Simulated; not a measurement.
# C₄H₁₅GeNSi: a spread of methods and bases

How do the results and run time of C₄H₁₅GeNSi respond when the settings are drawn wide?

Computed with an electronic-structure code, Gaussian basis. Level: the settings change from run to run.

### 1 The molecule

An earlier PBE0-D4 in a triple-zeta def2 set relaxation fixed the geometry.

SMILES `CC(C)(C)[N]([SiH3])[GeH3]`, 22 atoms, charge 0, spin multiplicity 1.

Atoms are counted from 1 here; the program's logs count them from 0.

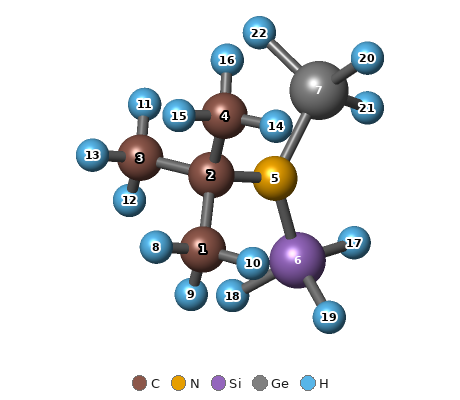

The structure; carbon brown, nitrogen amber, silicon purple, germanium grey, hydrogen blue; atoms are numbered from 1 in the order of the file.

### 2 PBE0/cc-pVTZ-DK

Options: density fitting with def2-universal-jkfit, high accuracy.

Contents of in.yaml:

```yaml
crystal:
  periodic: [false, false, false]
  atoms:
    - {symbol: C, position_ang: [-0.695924, -1.737543, 0.305317]}
    - {symbol: C, position_ang: [-0.583019, -0.216725, 0.248048]}
    - {symbol: C, position_ang: [-1.635777, 0.331991, -0.714347]}
    - {symbol: C, position_ang: [-0.836216, 0.326445, 1.650840]}
    - {symbol: N, position_ang: [0.772748, 0.167490, -0.216395]}
    - {symbol: Si, position_ang: [1.631014, -0.828550, -1.334867]}
    - {symbol: Ge, position_ang: [1.398463, 1.862780, 0.182689]}
    - {symbol: H, position_ang: [-1.689629, -2.024815, 0.655854]}
    - {symbol: H, position_ang: [-0.559204, -2.192546, -0.680286]}
    - {symbol: H, position_ang: [0.046102, -2.159663, 0.986123]}
    - {symbol: H, position_ang: [-1.582454, 1.421790, -0.767341]}
    - {symbol: H, position_ang: [-1.478306, -0.064855, -1.719839]}
    - {symbol: H, position_ang: [-2.643710, 0.057434, -0.391677]}
    - {symbol: H, position_ang: [-0.074463, -0.029152, 2.348049]}
    - {symbol: H, position_ang: [-1.813747, -0.002947, 2.009891]}
    - {symbol: H, position_ang: [-0.839782, 1.419954, 1.670753]}
    - {symbol: H, position_ang: [2.827038, -0.069088, -1.777025]}
    - {symbol: H, position_ang: [0.819910, -1.177268, -2.539154]}
    - {symbol: H, position_ang: [2.094075, -2.117057, -0.748141]}
    - {symbol: H, position_ang: [1.811767, 1.963175, 1.663409]}
    - {symbol: H, position_ang: [2.615093, 2.121353, -0.713063]}
    - {symbol: H, position_ang: [0.306718, 2.917601, -0.090241]}
basis:
  gaussian: {orbitals: cc-pVTZ-DK, fitting: {mean_field: def2-universal-jkfit}}
hamiltonian: {xc: {name: PBE0}}
accuracy: high
```

Run with:

```console
$ dft run in.yaml --threads 4 --pin off --events-out ev --progress --plain --max-ram 66560MiB --backend cuda --devices 0, --max-vram 37GiB
```

Log:

```text
Functional definition: PBE0
  name "PBE0"
  cite "Adamo & Barone, J. Chem. Phys. 110, 6158 (1999) doi:10.1063/1.478522"
  cite "Perdew, Burke & Ernzerhof, Phys. Rev. Lett. 77, 3865 (1996) doi:10.1103/PhysRevLett.77.3865"
  parent pbe
  parameter a = 0.25
  parameter kappa = 0.804
  parameter beta = 0.06672455060314922
  exchange = (1 - a)*pbe_x(kappa = kappa, mu = beta*pi^2/3) + a*exact_x
  correlation = pbe_c(beta = beta)
1041 factors; integrals over basis functions are off by at most 1.1e0 eV
mean field evaluation 1: about -70862.7171 eV, gradient 7.9e1 eV
mean field evaluation 2: about -70840.6934 eV, gradient 1.2e2 eV
mean field evaluation 4: about -70876.1537 eV, gradient 6.5e0 eV
mean field evaluation 8: about -70876.2506 eV, gradient 1.8e-1 eV
mean field evaluation 16: about -70876.2507 eV, gradient 5.5e-5 eV
mean field -70876.25067801 eV, -2604.6541707686 hartree, gradient 3.1e-8 eV, S^2 0.000000; 0 other end points of the search recorded, 0 dependent functions left out
reference -70876.25068197 eV, -2604.6541709143 hartree; 46, 46 occupied and 391, 391 virtual orbitals, 1041 factors
Total energy: -70876.25068197 eV, -2604.6541709143 hartree
Relativity: scalar
```

Wall time 3.6 s (1 × H100 (card shared with other runs) with 4 threads of AMD EPYC 7R13, shared host); peak host memory 0.9 GiB.

### 3 PBE0/def2-TZVP

This run has unrestricted orbitals, coordinates scaled by 1.25, D3(BJ) with three-body dispersion, the search for lower states set to light.

Contents of in.yaml:

```yaml
crystal:
  periodic: [false, false, false]
  atoms:
    - {symbol: C, position_ang: [-0.869905, -2.171929, 0.381647]}
    - {symbol: C, position_ang: [-0.728773, -0.270906, 0.310060]}
    - {symbol: C, position_ang: [-2.044721, 0.414989, -0.892934]}
    - {symbol: C, position_ang: [-1.045270, 0.408056, 2.063550]}
    - {symbol: N, position_ang: [0.965935, 0.209363, -0.270493]}
    - {symbol: Si, position_ang: [2.038767, -1.035688, -1.668584]}
    - {symbol: Ge, position_ang: [1.748078, 2.328475, 0.228362]}
    - {symbol: H, position_ang: [-2.112036, -2.531019, 0.819817]}
    - {symbol: H, position_ang: [-0.699004, -2.740682, -0.850357]}
    - {symbol: H, position_ang: [0.057628, -2.699579, 1.232653]}
    - {symbol: H, position_ang: [-1.978067, 1.777237, -0.959176]}
    - {symbol: H, position_ang: [-1.847882, -0.081069, -2.149799]}
    - {symbol: H, position_ang: [-3.304638, 0.071793, -0.489596]}
    - {symbol: H, position_ang: [-0.093079, -0.036440, 2.935061]}
    - {symbol: H, position_ang: [-2.267183, -0.003684, 2.512364]}
    - {symbol: H, position_ang: [-1.049727, 1.774943, 2.088442]}
    - {symbol: H, position_ang: [3.533798, -0.086360, -2.221281]}
    - {symbol: H, position_ang: [1.024887, -1.471586, -3.173943]}
    - {symbol: H, position_ang: [2.617593, -2.646321, -0.935177]}
    - {symbol: H, position_ang: [2.264709, 2.453969, 2.079261]}
    - {symbol: H, position_ang: [3.268866, 2.651691, -0.891328]}
    - {symbol: H, position_ang: [0.383398, 3.647001, -0.112801]}
basis:
  gaussian: {orbitals: def2-TZVP}
magnetization: {spin_polarized: true, initial_magnetization: 0}
hamiltonian: {xc: {name: PBE0}, dispersion: d3bjatm}
scf: {lower_state_search: light}
```

The command is unchanged.

Log:

```text
Functional definition: PBE0
  name "PBE0"
  cite "Adamo & Barone, J. Chem. Phys. 110, 6158 (1999) doi:10.1063/1.478522"
  cite "Perdew, Burke & Ernzerhof, Phys. Rev. Lett. 77, 3865 (1996) doi:10.1103/PhysRevLett.77.3865"
  parent pbe
  parameter a = 0.25
  parameter kappa = 0.804
  parameter beta = 0.06672455060314922
  exchange = (1 - a)*pbe_x(kappa = kappa, mu = beta*pi^2/3) + a*exact_x
  correlation = pbe_c(beta = beta)
2204 factors; their error is unknown
mean field evaluation 1: about -70232.7506 eV, gradient 4.8e1 eV
mean field evaluation 2: about -70150.3540 eV, gradient 1.1e2 eV
mean field evaluation 4: about -70243.1243 eV, gradient 1.0e1 eV
mean field evaluation 8: about -70243.9166 eV, gradient 2.6e-1 eV
mean field evaluation 16: about -70244.2092 eV, gradient 5.3e-3 eV
mean field -70244.20921266 eV, -2581.4270753302 hartree, gradient 3.9e-5 eV, S^2 0.000000; 1 other end points of the search recorded, 0 dependent functions left out
reference -70244.20926463 eV, -2581.4270772399 hartree; 46, 46 occupied and 284, 284 virtual orbitals, 2204 factors
Total energy: -70244.79332242 eV, -2581.4485409678 hartree
```

It took 3.7 s on 1 × H100 (card shared with other runs) with 4 threads of AMD EPYC 7R13, shared host; peak host memory 0.94 GiB.

⟨S²⟩ 0.000.

### 4 SPW92/cc-pVDZ

Contents of in.yaml:

```yaml
crystal:
  periodic: [false, false, false]
  atoms:
    - {symbol: C, position_ang: [-0.695924, -1.737543, 0.305317]}
    - {symbol: C, position_ang: [-0.583019, -0.216725, 0.248048]}
    - {symbol: C, position_ang: [-1.635777, 0.331991, -0.714347]}
    - {symbol: C, position_ang: [-0.836216, 0.326445, 1.650840]}
    - {symbol: N, position_ang: [0.772748, 0.167490, -0.216395]}
    - {symbol: Si, position_ang: [1.631014, -0.828550, -1.334867]}
    - {symbol: Ge, position_ang: [1.398463, 1.862780, 0.182689]}
    - {symbol: H, position_ang: [-1.689629, -2.024815, 0.655854]}
    - {symbol: H, position_ang: [-0.559204, -2.192546, -0.680286]}
    - {symbol: H, position_ang: [0.046102, -2.159663, 0.986123]}
    - {symbol: H, position_ang: [-1.582454, 1.421790, -0.767341]}
    - {symbol: H, position_ang: [-1.478306, -0.064855, -1.719839]}
    - {symbol: H, position_ang: [-2.643710, 0.057434, -0.391677]}
    - {symbol: H, position_ang: [-0.074463, -0.029152, 2.348049]}
    - {symbol: H, position_ang: [-1.813747, -0.002947, 2.009891]}
    - {symbol: H, position_ang: [-0.839782, 1.419954, 1.670753]}
    - {symbol: H, position_ang: [2.827038, -0.069088, -1.777025]}
    - {symbol: H, position_ang: [0.819910, -1.177268, -2.539154]}
    - {symbol: H, position_ang: [2.094075, -2.117057, -0.748141]}
    - {symbol: H, position_ang: [1.811767, 1.963175, 1.663409]}
    - {symbol: H, position_ang: [2.615093, 2.121353, -0.713063]}
    - {symbol: H, position_ang: [0.306718, 2.917601, -0.090241]}
basis:
  gaussian: {orbitals: cc-pVDZ}
hamiltonian: {xc: {name: SPW92}}
output: {forces: true}
```

Run with:

```console
$ dft run in.yaml --threads 4 --pin off --events-out ev --progress --plain --max-ram 66560MiB --backend cpu
```

Log (excerpt; [...] marks lines left out):

```text
Functional definition: SPW92
  name "SPW92"
  cite "Dirac, Proc. Camb. Phil. Soc. 26, 376 (1930) doi:10.1017/S0305004100016108"
  cite "Slater, Phys. Rev. 81, 385 (1951) doi:10.1103/PhysRev.81.385"
  cite "Perdew & Wang, Phys. Rev. B 45, 13244 (1992) doi:10.1103/PhysRevB.45.13244"
[...]
2401 factors; their error is unknown
[...]
mean field -70105.60990790 eV, -2576.3336448261 hartree, gradient 3.9e-5 eV, S^2 0.000000; 0 other end points of the search recorded, 0 dependent functions left out
[...]
reference -70105.60995221 eV, -2576.3336464545 hartree; 46, 46 occupied and 144, 144 virtual orbitals, 2401 factors
Total energy: -70105.60995221 eV, -2576.3336464545 hartree
Atom 0 at    -0.695924    -1.737543     0.305317 Å, force     0.108466     0.771924    -0.050441 eV/Å
Atom 1 at    -0.583019    -0.216725     0.248048 Å, force    -0.034823     0.011643     0.022520 eV/Å
[...]
Atom 12 at    -2.643710     0.057434    -0.391677 Å, force    -0.590149    -0.164421     0.194632 eV/Å
Atom 13 at    -0.074463    -0.029152     2.348049 Å, force     0.467893    -0.220418     0.399315 eV/Å
Atom 14 at    -1.813747    -0.002947     2.009891 Å, force    -0.581797    -0.199231     0.196363 eV/Å
Atom 15 at    -0.839782     1.419954     1.670753 Å, force     0.026682     0.664550    -0.021252 eV/Å
Atom 16 at     2.827038    -0.069088    -1.777025 Å, force     0.349260     0.263117    -0.114282 eV/Å
Atom 17 at     0.819910    -1.177268    -2.539154 Å, force    -0.263383    -0.109147    -0.378049 eV/Å
Atom 18 at     2.094075    -2.117057    -0.748141 Å, force     0.136188    -0.404696     0.186351 eV/Å
Atom 19 at     1.811767     1.963175     1.663409 Å, force     0.036637     0.012805     0.177748 eV/Å
Atom 20 at     2.615093     2.121353    -0.713063 Å, force     0.127073    -0.017012    -0.121202 eV/Å
Atom 21 at     0.306718     2.917601    -0.090241 Å, force    -0.148817     0.115079    -0.039361 eV/Å
Dipole moment:    -0.224022     0.023478     0.147953 e Å
```

Wall time 2 s (4 threads of AMD EPYC 7R13, shared host); peak memory 0.38 GiB.

Largest force 0.781 eV/Å, dipole 1.29 D.

### 5 HF/def2-SVPD

Changes to in.yaml since step 4:

```diff
@@ -26,4 +26,4 @@
 basis:
-  gaussian: {orbitals: cc-pVDZ}
-hamiltonian: {xc: {name: SPW92}}
+  gaussian: {orbitals: def2-SVPD}
+hamiltonian: {xc: {name: HF}}
 output: {forces: true}
```

Run with:

```console
$ dft run in.yaml --threads 4 --pin off --events-out ev --progress --plain --max-ram 66560MiB --backend cuda --devices 0, --max-vram 37GiB
```

Log:

```text
Functional definition: HF
  name "HF"
  cite "Fock, Z. Phys. 61, 126 (1930) doi:10.1007/BF01340294"
  parent pbe
  exchange = exact_x
  correlation = 0
2786 factors; integrals over basis functions are off by at most 1.1e-3 eV
mean field evaluation 1: about -70158.3151 eV, gradient 4.1e1 eV
mean field evaluation 2: about -70158.6072 eV, gradient 4.1e1 eV
mean field evaluation 4: about -70163.5695 eV, gradient 6.5e0 eV
mean field evaluation 8: about -70163.6877 eV, gradient 2.2e-1 eV
mean field -70163.68794757 eV, -2578.4679734172 hartree, gradient 2.2e-5 eV, S^2 0.000000; 0 other end points of the search recorded, 0 dependent functions left out
the calculation of the forces begins
reference -70163.68794757 eV, -2578.4679734172 hartree; 46, 46 occupied and 236, 236 virtual orbitals, 2786 factors
Total energy: -70163.68794757 eV, -2578.4679734172 hartree
Atom 0 at    -0.695924    -1.737543     0.305317 Å, force    -0.110107    -0.366402     0.034056 eV/Å
Atom 1 at    -0.583019    -0.216725     0.248048 Å, force     0.163924     0.004943    -0.058044 eV/Å
Atom 2 at    -1.635777     0.331991    -0.714347 Å, force    -0.201547     0.131654    -0.207626 eV/Å
Atom 3 at    -0.836216     0.326445     1.650840 Å, force    -0.102373     0.111264     0.332173 eV/Å
Atom 4 at     0.772748     0.167490    -0.216395 Å, force    -0.058344     0.323565     0.113079 eV/Å
Atom 5 at     1.631014    -0.828550    -1.334867 Å, force     0.351887    -0.245760    -0.353554 eV/Å
Atom 6 at     1.398463     1.862780     0.182689 Å, force     0.081276     0.094005     0.016086 eV/Å
Atom 7 at    -1.689629    -2.024815     0.655854 Å, force     0.085449    -0.019001    -0.027520 eV/Å
Atom 8 at    -0.559204    -2.192546    -0.680286 Å, force    -0.061315     0.004936     0.156466 eV/Å
Atom 9 at     0.046102    -2.159663     0.986123 Å, force    -0.091216     0.010456    -0.058499 eV/Å
Atom 10 at    -1.582454     1.421790    -0.767341 Å, force    -0.055793    -0.122611    -0.026089 eV/Å
Atom 11 at    -1.478306    -0.064855    -1.719839 Å, force    -0.062520     0.059463     0.080583 eV/Å
Atom 12 at    -2.643710     0.057434    -0.391677 Å, force     0.050508     0.025411    -0.040080 eV/Å
Atom 13 at    -0.074463    -0.029152     2.348049 Å, force    -0.089381     0.041743    -0.039823 eV/Å
Atom 14 at    -1.813747    -0.002947     2.009891 Å, force     0.075563     0.045400     0.005167 eV/Å
Atom 15 at    -0.839782     1.419954     1.670753 Å, force    -0.036346    -0.138170     0.053559 eV/Å
Atom 16 at     2.827038    -0.069088    -1.777025 Å, force    -0.056122    -0.113075    -0.009626 eV/Å
Atom 17 at     0.819910    -1.177268    -2.539154 Å, force     0.076915     0.027930     0.082269 eV/Å
Atom 18 at     2.094075    -2.117057    -0.748141 Å, force    -0.016083     0.090122    -0.050962 eV/Å
Atom 19 at     1.811767     1.963175     1.663409 Å, force    -0.001892     0.019721    -0.096531 eV/Å
Atom 20 at     2.615093     2.121353    -0.713063 Å, force    -0.056240     0.061848     0.076480 eV/Å
Atom 21 at     0.306718     2.917601    -0.090241 Å, force     0.113756    -0.047439     0.018435 eV/Å
Dipole moment:    -0.233292     0.027047     0.148020 e Å
```

It took 2.6 s on 1 × H100 (card shared with other runs) with 4 threads of AMD EPYC 7R13, shared host; peak host memory 0.93 GiB.

Largest force 0.556 eV/Å, dipole 1.33 D.

### 6 B3LYP/def2-TZVP

This run has coordinates scaled by 0.92, density fitting with cc-pVTZ-jkfit, a grid of angular degree 11, D3(BJ) dispersion.

Contents of in.yaml:

```yaml
crystal:
  periodic: [false, false, false]
  atoms:
    - {symbol: C, position_ang: [-0.640250, -1.598540, 0.280892]}
    - {symbol: C, position_ang: [-0.536377, -0.199387, 0.228204]}
    - {symbol: C, position_ang: [-1.504914, 0.305432, -0.657199]}
    - {symbol: C, position_ang: [-0.769318, 0.300329, 1.518773]}
    - {symbol: N, position_ang: [0.710928, 0.154091, -0.199083]}
    - {symbol: Si, position_ang: [1.500533, -0.762266, -1.228078]}
    - {symbol: Ge, position_ang: [1.286586, 1.713758, 0.168074]}
    - {symbol: H, position_ang: [-1.554459, -1.862830, 0.603385]}
    - {symbol: H, position_ang: [-0.514467, -2.017142, -0.625863]}
    - {symbol: H, position_ang: [0.042414, -1.986890, 0.907233]}
    - {symbol: H, position_ang: [-1.455857, 1.308047, -0.705954]}
    - {symbol: H, position_ang: [-1.360041, -0.059667, -1.582252]}
    - {symbol: H, position_ang: [-2.432213, 0.052839, -0.360343]}
    - {symbol: H, position_ang: [-0.068506, -0.026820, 2.160205]}
    - {symbol: H, position_ang: [-1.668647, -0.002711, 1.849100]}
    - {symbol: H, position_ang: [-0.772599, 1.306358, 1.537093]}
    - {symbol: H, position_ang: [2.600875, -0.063561, -1.634863]}
    - {symbol: H, position_ang: [0.754317, -1.083087, -2.336022]}
    - {symbol: H, position_ang: [1.926549, -1.947692, -0.688290]}
    - {symbol: H, position_ang: [1.666826, 1.806121, 1.530336]}
    - {symbol: H, position_ang: [2.405886, 1.951645, -0.656018]}
    - {symbol: H, position_ang: [0.282181, 2.684193, -0.083021]}
basis:
  gaussian: {orbitals: def2-TZVP, fitting: {mean_field: cc-pVTZ-jkfit}, final_grid: {core_spheres: 5, valence_spheres: 4, degree: 11}}
hamiltonian: {xc: {name: B3LYP}, dispersion: d3bj}
```

Launched as before.

Log (excerpt; [...] marks lines left out):

```text
Functional definition: B3LYP
  name "B3LYP"
  cite "Stephens, Devlin, Chabalowski & Frisch, J. Phys. Chem. 98, 11623 (1994) doi:10.1021/j100096a001"
  cite "Becke, Phys. Rev. A 38, 3098 (1988) doi:10.1103/PhysRevA.38.3098"
  cite "Lee, Yang & Parr, Phys. Rev. B 37, 785 (1988) doi:10.1103/PhysRevB.37.785"
  cite "Vosko, Wilk & Nusair, Can. J. Phys. 58, 1200 (1980) doi:10.1139/p80-159"
[...]
1173 factors; integrals over basis functions are off by at most 4.7e-1 eV
[...]
mean field -70279.13207948 eV, -2582.7104670143 hartree, gradient 4.0e-5 eV, S^2 0.000000; 0 other end points of the search recorded, 0 dependent functions left out
reference -70279.13237866 eV, -2582.7104780089 hartree; 46, 46 occupied and 284, 284 virtual orbitals, 1173 factors
Total energy: -70280.40652051 eV, -2582.7573018581 hartree
```

Wall time 1.6 s (1 × H100 (card shared with other runs) with 4 threads of AMD EPYC 7R13, shared host); peak host memory 0.8 GiB.

### 7 r2SCANh/aug-pcseg-2

Options: charge +1, multiplicity 2.

Contents of in.yaml:

```yaml
crystal:
  periodic: [false, false, false]
  atoms:
    - {symbol: C, position_ang: [-0.695924, -1.737543, 0.305317]}
    - {symbol: C, position_ang: [-0.583019, -0.216725, 0.248048]}
    - {symbol: C, position_ang: [-1.635777, 0.331991, -0.714347]}
    - {symbol: C, position_ang: [-0.836216, 0.326445, 1.650840]}
    - {symbol: N, position_ang: [0.772748, 0.167490, -0.216395]}
    - {symbol: Si, position_ang: [1.631014, -0.828550, -1.334867]}
    - {symbol: Ge, position_ang: [1.398463, 1.862780, 0.182689]}
    - {symbol: H, position_ang: [-1.689629, -2.024815, 0.655854]}
    - {symbol: H, position_ang: [-0.559204, -2.192546, -0.680286]}
    - {symbol: H, position_ang: [0.046102, -2.159663, 0.986123]}
    - {symbol: H, position_ang: [-1.582454, 1.421790, -0.767341]}
    - {symbol: H, position_ang: [-1.478306, -0.064855, -1.719839]}
    - {symbol: H, position_ang: [-2.643710, 0.057434, -0.391677]}
    - {symbol: H, position_ang: [-0.074463, -0.029152, 2.348049]}
    - {symbol: H, position_ang: [-1.813747, -0.002947, 2.009891]}
    - {symbol: H, position_ang: [-0.839782, 1.419954, 1.670753]}
    - {symbol: H, position_ang: [2.827038, -0.069088, -1.777025]}
    - {symbol: H, position_ang: [0.819910, -1.177268, -2.539154]}
    - {symbol: H, position_ang: [2.094075, -2.117057, -0.748141]}
    - {symbol: H, position_ang: [1.811767, 1.963175, 1.663409]}
    - {symbol: H, position_ang: [2.615093, 2.121353, -0.713063]}
    - {symbol: H, position_ang: [0.306718, 2.917601, -0.090241]}
basis:
  gaussian: {orbitals: aug-pcseg-2}
total_charge: 1
magnetization: {spin_polarized: true, initial_magnetization: 1}
hamiltonian: {xc: {name: r2SCANh}}
output: {forces: true}
```

Same command.

Log (excerpt; [...] marks lines left out):

```text
Functional definition: r2SCANh
  name "r2SCANh"
  cite "Bursch, Neugebauer, Ehlert & Grimme, J. Chem. Phys. 156, 134105 (2022) doi:10.1063/5.0086040"
  cite "Furness, Kaplan, Ning, Perdew & Sun, J. Phys. Chem. Lett. 11, 8208 (2020) doi:10.1021/acs.jpclett.0c02405"
  cite "Furness, Kaplan, Ning, Perdew & Sun, J. Phys. Chem. Lett. 11, 9248 (2020) doi:10.1021/acs.jpclett.0c03077"
  parent r2scan
[...]
2698 factors; their error is unknown
[...]
mean field -70269.39220954 eV, -2582.3525333957 hartree, gradient 4.7e-5 eV, S^2 0.759228; 0 other end points of the search recorded, 0 dependent functions left out
[...]
reference -70269.39223432 eV, -2582.3525343063 hartree; 46, 45 occupied and 638, 639 virtual orbitals, 2698 factors
Total energy: -70269.39223432 eV, -2582.3525343063 hartree
Atom 0 at    -0.695924    -1.737543     0.305317 Å, force     0.151935    -0.365450    -0.244951 eV/Å
[...]
Atom 12 at    -2.643710     0.057434    -0.391677 Å, force     0.330117    -0.095688     0.169397 eV/Å
Atom 13 at    -0.074463    -0.029152     2.348049 Å, force    -0.118176     0.011994    -0.049939 eV/Å
Atom 14 at    -1.813747    -0.002947     2.009891 Å, force     0.169203     0.002481    -0.161230 eV/Å
Atom 15 at    -0.839782     1.419954     1.670753 Å, force    -0.059056    -0.110065     0.035576 eV/Å
Atom 16 at     2.827038    -0.069088    -1.777025 Å, force    -0.266477     0.009810     0.189266 eV/Å
Atom 17 at     0.819910    -1.177268    -2.539154 Å, force    -0.229960     0.222817     0.339913 eV/Å
Atom 18 at     2.094075    -2.117057    -0.748141 Å, force    -0.237381     0.234394     0.267080 eV/Å
Atom 19 at     1.811767     1.963175     1.663409 Å, force    -0.164741    -0.324388    -0.221914 eV/Å
Atom 20 at     2.615093     2.121353    -0.713063 Å, force    -0.251954    -0.237812     0.085667 eV/Å
Atom 21 at     0.306718     2.917601    -0.090241 Å, force     0.005491    -0.454092     0.006659 eV/Å
Dipole moment:    -0.212702    -0.252241    -0.025531 e Å
```

Wall time 8 s (1 × H100 (card shared with other runs) with 4 threads of AMD EPYC 7R13, shared host); peak host memory 1.6 GiB.

Largest force 2.844 eV/Å, ⟨S²⟩ 0.759.

### 8 SVWN5/def2-SVP

Options: finite nuclei.

Changes to in.yaml since step 7:

```diff
@@ -26,6 +26,3 @@
 basis:
-  gaussian: {orbitals: aug-pcseg-2}
-total_charge: 1
-magnetization: {spin_polarized: true, initial_magnetization: 1}
-hamiltonian: {xc: {name: r2SCANh}}
-output: {forces: true}
+  gaussian: {orbitals: def2-SVP, nuclear_model: gaussian}
+hamiltonian: {xc: {name: SVWN5}}
```

Run with:

```console
$ dft run in.yaml --threads 4 --pin off --events-out ev --progress --plain --max-ram 66560MiB --backend cpu
```

Log:

```text
Functional definition: SVWN5
  name "SVWN5"
  cite "Dirac, Proc. Camb. Phil. Soc. 26, 376 (1930) doi:10.1017/S0305004100016108"
  cite "Slater, Phys. Rev. 81, 385 (1951) doi:10.1103/PhysRev.81.385"
  cite "Vosko, Wilk & Nusair, Can. J. Phys. 58, 1200 (1980) doi:10.1139/p80-159"
  exchange = slater_x
  correlation = vwn5_c
2221 factors; their error is unknown
mean field evaluation 1: about -70073.5996 eV, gradient 9.3e1 eV
mean field evaluation 2: about -70000.1685 eV, gradient 1.8e2 eV
mean field evaluation 4: about -70093.3606 eV, gradient 1.3e1 eV
mean field evaluation 8: about -70093.7542 eV, gradient 2.4e-1 eV
mean field evaluation 16: about -70093.6425 eV, gradient 1.0e-3 eV
mean field -70093.64253279 eV, -2575.8938519028 hartree, gradient 6.4e-5 eV, S^2 0.000000; 0 other end points of the search recorded, 0 dependent functions left out
reference -70093.64257589 eV, -2575.8938534866 hartree; 46, 46 occupied and 149, 149 virtual orbitals, 2221 factors
Total energy: -70093.64257589 eV, -2575.8938534866 hartree
```

It took 1.6 s on 4 threads of AMD EPYC 7R13, shared host; peak memory 0.34 GiB.

(Part 1 of 2 ends here.)
